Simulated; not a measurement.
**Run report: W, single-point calculation**

System: W (slab, 3 atoms in the cell).
Method: DFT, LDA, plane waves, PAW, PAW set soft_1, no spin polarisation.

The structure derives from an entry of the Crystallography Open Database. Figures and captions count atoms from 1; the log counts them from 0 in places.

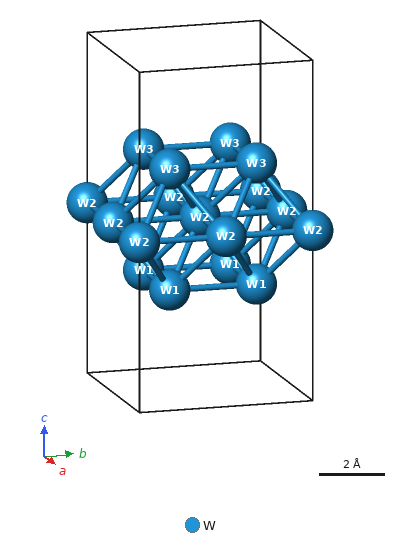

*The structure as given in the input (ball-and-stick view of the 2 × 2 repeat of the cell, with the vacuum cut short, seen slightly off an axis; atoms are numbered from 1 in the order of the input). An atom can appear more than once, as a periodic image.*

Near neighbours in the periodic cell (some may lie outside the picture): W has 8 W at 2.77 to 2.81 Å; W has 12 W at 2.77 to 2.81 Å.

The input:
```yaml
crystal:
  lattice:
    - [2.809305238, 0.0, 0.0]
    - [0.0, 2.809305238, 0.0]
    - [0.0, 0.0, 20.8572597453]
  atoms:
    - { symbol: W, position: [0.5, 0.5, 0.1917797471] }
    - { symbol: W, position: [0.0, 0.0, 0.284244787] }
    - { symbol: W, position: [0.5, 0.5, 0.3767158218] }
basis:
  ecutwfc: 420
kpoints:
  mp_grid: { grid: [9, 9, 1] }
hamiltonian:
  xc: lda
  pseudopotentials: { kind: paw, paw: { folder: soft_1 } }
scf:
  occupations: { method: gaussian, width: 0.1 }
  convergence: { dr2_threshold: 0.0001 }
output:
  forces: true
  eigenvalues: true
efield:
  axis: 3
  dipole_correction: true
  ramp_width: 0.04
```

Launch command:
```bash
dft run input.yaml --threads 1 --pin off --max-ram 3072MiB --backend cpu --events-out ev --progress --plain --runs-dir out
```

What the program printed:
```
Warning: [file] the record states the generating functional pbe (its physics header spells it `PBE`), which answers neither for hamiltonian.xc's functional nor for the lda family's — results may be inconsistent (PPs are generated against a specific XC)
Warning: scf.convergence.dr2_threshold = 1e-4 eV is looser than this run's default, which is 1e-7 eV or tighter. The error in the forces grows as the threshold's square root, so leave the key out unless less accurate forces are enough
Engine: dft, x86_64-unknown-linux-gnu
Pseudopotentials: kind: paw
Pseudopotential: W, paw, valence charge 14, recommended cutoff 420 eV (normal), [file]
Functional definition: SPW92
  exchange = slater_x
  correlation = pw_c
Crystal: 3 atoms, lattice volume = 164.610 Å³
Basis set: ecut = 420 eV, 3249 PW (Γ)
Bands: 26, of which v1, the nominal top of the filled ones, is band 21 counted from 1 (20 counted from 0)
Symmetry: 8 space group operations
Space group: P4mm (ITA 99), of the structure as read, at distance tolerance 5.5e-5 Å
k-points: 15 of 81
Non-local potential: W, projectors of the file, l = 0: 3, l = 1: 2, l = 2: 2, l = 3: 1
PAW form: soft (Blöchl's): semilocal exchange-correlation on the pseudo side does not see the compensation charge
PAW frozen core: W, regenerated for the run's functional, and the local potential with it (the file was generated under x = pbe(κ = 0.804, μ = 0.2195149727645171), c = pbe(β = 0.06672455060314922))
PAW one-centre angular grid: W, 590 points (default); XC on 64 Gauss nodes
Initial density: superposition of atomic densities (neutral atoms: chi_scale 0, normalization atom)
Initial wavefunctions: pseudopotential atomic-orbital guess
Functional: x = slater, c = lda
SCF iter   1: F=—  HF=-30389.595922 eV  |F-HF|=—  |Δ(HF+E_count)|=         —  Δρ=4.31e-2  dr2=2.21e1  ethr=3.10e-3  p=0.000 e·Å  D=1.34e-7 V/Å  ΔV_dip=-0.00 eV  dr2_dipole=1.13e-6  V_vac-E_F(+/−)=7.51/7.51 eV  ⟨swp⟩=8.1  Hψ=2116  notcnv=0
efield: sawtooth ramp at fractional position 0.7642 (placed from the atoms, in the widest stretch of the axis that holds none; the zero of the levels goes with the place), width 0.0400; the density the first Hamiltonian is built on has a dipole p = 0.000 e·Å; the dipole correction subtracts the counter field D = 1.34e-7 V/Å, which shifts the + side's vacuum level by -0.00 eV against the − side's; the planar-averaged density in the ramp window peaks in size at 7.2e-7 e/Å³
preconditioner: auto → LDOS  [metal: Δε(μ)=0.070 eV  Ē_g=4.764 eV  σ=0.100 eV  W_gap=0.35  n_scr=14 (ndim 8)  ℏωp=12.3 eV  f_vac=0.605  D(μ)=4.95/eV (n_scr^D=34)  β→1.0]
SCF iter   2: F=—  HF=-30387.621825 eV  |F-HF|=—  |Δ(HF+E_count)|=    1.97e0  Δρ=3.16e-2  dr2=5.90e0  ethr=3.10e-3  p=-0.001 e·Å  D=-5.70e-4 V/Å  ΔV_dip=0.01 eV  dr2_dipole=1.55e-4  V_vac-E_F(+/−)=4.32/4.31 eV  ⟨swp⟩=4.0  Hψ=1070  notcnv=0  defer=6
SCF iter   3: F=—  HF=-30386.998518 eV  |F-HF|=—  |Δ(HF+E_count)|=   6.23e-1  Δρ=9.05e-3  dr2=9.19e-1  ethr=3.10e-3  p=-0.000 e·Å  D=-3.61e-4 V/Å  ΔV_dip=0.01 eV  dr2_dipole=6.67e-5  V_vac-E_F(+/−)=5.44/5.43 eV  ⟨swp⟩=3.2  Hψ=915  notcnv=0  defer=6
SCF iter   4: F=—  HF=-30386.932727 eV  |F-HF|=—  |Δ(HF+E_count)|=   6.58e-2  Δρ=1.95e-3  dr2=2.26e-2  ethr=2.19e-3  p=-0.000 e·Å  D=-5.31e-5 V/Å  ΔV_dip=0.00 eV  dr2_dipole=1.46e-6  V_vac-E_F(+/−)=5.07/5.07 eV  ⟨swp⟩=2.1  Hψ=509  notcnv=0  defer=4
SCF iter   5: F=—  HF=-30386.928798 eV  |F-HF|=—  |Δ(HF+E_count)|=   3.93e-3  Δρ=7.86e-4  dr2=1.32e-3  ethr=5.39e-5  p=-0.000 e·Å  D=-8.67e-5 V/Å  ΔV_dip=0.00 eV  dr2_dipole=2.48e-6  V_vac-E_F(+/−)=4.98/4.98 eV  ⟨swp⟩=2.2  Hψ=572  notcnv=0  defer=5
SCF iter   6: F=—  HF=-30386.928936 eV  |F-HF|=—  |Δ(HF+E_count)|=   1.39e-4  Δρ=2.81e-4  dr2=1.59e-4  ethr=3.15e-6  p=0.000 e·Å  D=4.09e-5 V/Å  ΔV_dip=-0.00 eV  dr2_dipole=8.99e-6  V_vac-E_F(+/−)=4.97/4.97 eV  ⟨swp⟩=2.2  Hψ=544  notcnv=0  defer=4
SCF iter   7: F=-30386.928929 eV  HF=-30386.928957 eV  |F-HF|=2.82e-5  |Δ(HF+E_count)|=   2.05e-5  Δρ=9.22e-5  dr2=3.53e-5  ethr=2.38e-7  p=-0.000 e·Å  D=-7.22e-5 V/Å  ΔV_dip=0.00 eV  dr2_dipole=6.37e-6  V_vac-E_F(+/−)=4.96/4.96 eV  ⟨swp⟩=7.7  Hψ=2190  notcnv=0
SCF 1 converged in 7 iterations: F = -30386.928929 eV  dr2 = 3.53e-5
  greatest PAW one-centre occupation: 0.999 electrons in one spin orbital (limit 2), on the W atom at site 1 (counted from 0), in its partial waves of l = 0
```

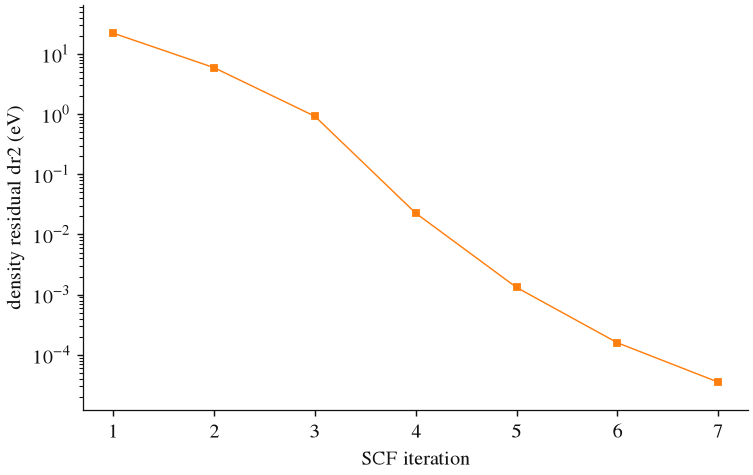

*Convergence of the self-consistent field: density residual dr2 against the SCF iteration.*

The residual falls at every step.

```
SCF converged after 7 iterations
Free energy (F): -30386.928929 eV
Harris-Foulkes:  -30386.928957 eV  (|F-HF|=2.82e-5)
Internal energy: -30386.883185 eV  (E = F + TS)
E sigma→0 (E₀):  -30386.906057 eV
Entropy (-TS):   -0.045744 eV (-15.248 meV/atom)
Fermi energy:    2.855253 eV
Dipole field:    D = 0.003669 V/Å  (p = 0.003337 e·Å, saw-weighted, corrected)
Work function:   Φ+ = 4.9256 eV   Φ− = 5.0021 eV
Levels:          The Fermi level and band energies are counted from a zero that moves with the ramp; work functions are not
--- Per-component energies (eV) ---
  E_band       = -1046.066016
  E_kinetic    = 1264.335138
  E_local      = -39089.819293  (includes V_loc(G=0)·N_el)
  E_nonlocal   = -56.599939
  E_hartree    = 19013.841402
  E_xc         = -793.062334
  E_vxc        = -688.630370  (∫ρ·V_xc dr)
  E_paw        = -24973.954385  (= ΣΔE_a)
  E_vpaw       = -503.164660  (= ΣTr[D̂ρ^β])
  E_aug_tail   = 0.000446  (compensation charges beyond the density's cutoff)
  E_efield     = 0.000006  (sawtooth field / dipole correction)
  E_vefield    = 0.000015  (∫n·V_field dr)
  E_ewald      = 14247.526025
  E_core_change = 0.849748  (= ΣΔE_core)
  E_smearing   = -0.045744  (= −TS)
  E_closure    = 0.000000  (closes the sum)
  Σ components = -30386.928929   (vs F -30386.928929, Δ=0.00e0)
--- Forces (eV/Å), atoms counted from 1 ---
  atom   1  W     -0.00000000     0.00000000    -0.05339780
  atom   2  W      0.00000000     0.00000000     0.00431556
  atom   3  W      0.00000000     0.00000000     0.04562758
  max |Σ_I F_I| component: 3.45e-3 eV/Å
--- Band table (eV; the first three rows and the last of 15) ---
  k-point 0: bands = ["-70.7973", "-70.7736", "-70.5441", "-35.4817", "-35.1080", "-34.7265", "-34.7265", "-34.5743", "-34.5743", "-34.4907", "-34.3041", "-34.3041", "-5.3483", "-2.9808", "-2.5695", "-1.6043", "-0.0740", "1.6550", "2.0125", "2.3911", "2.7544", "2.7544", "4.7860", "4.7860", "4.7967", "5.1225"]
  k-point 1: bands = ["-70.7898", "-70.7686", "-70.5414", "-35.4574", "-35.1432", "-34.7789", "-34.7181", "-34.7076", "-34.5668", "-34.4397", "-34.3820", "-34.3084", "-4.9957", "-2.6925", "-2.2695", "-1.3254", "0.1169", "1.7612", "1.8409", "2.2664", "2.8139", "2.9448", "4.2446", "4.2946", "4.3616", "5.6164"]
  k-point 2: bands = ["-70.7704", "-70.7557", "-70.5350", "-35.4085", "-35.2619", "-34.9398", "-34.9144", "-34.6562", "-34.5478", "-34.5379", "-34.4363", "-34.3228", "-4.0826", "-2.1908", "-1.6962", "-0.4648", "0.8371", "1.5647", "1.6095", "2.5481", "2.8518", "2.8914", "3.5603", "3.6172", "4.2902", "5.2855"]
  k-point 14: bands = ["-70.6908", "-70.6899", "-70.4823", "-35.4483", "-35.4476", "-35.2055", "-35.1791", "-34.9890", "-34.9470", "-34.8033", "-34.7784", "-34.7152", "-2.1969", "-1.9271", "-1.1488", "-1.1311", "-0.5813", "1.1964", "1.3068", "3.9505", "5.0228", "5.0802", "6.1079", "6.5012", "6.6300", "7.0531"]
```

Key numbers:

```tsv
quantity	value
outcome	converged
electrons treated	42
free energy	−30386.9289 eV
Fermi energy	2.855 eV
gap on the k-point mesh	none (metallic)
largest force (length of the vector)	0.053 eV/Å
hardware	1 thread of Intel Xeon (Sapphire Rapids), 32 GiB of memory available, shared host
wall time	5.4 s
peak memory	0.37 GiB
```

Notes:

Settings chosen away from the usual ones: scf.convergence.dr2_threshold set to 0.0001. These settings are looser than, or depart from, a standard set-up, so the numbers are not reference values for this system. Notes on the run: the SCF threshold is loose for the printed forces; the PAW datasets were made with another functional. Spin–orbit coupling is left out, which matters for W.
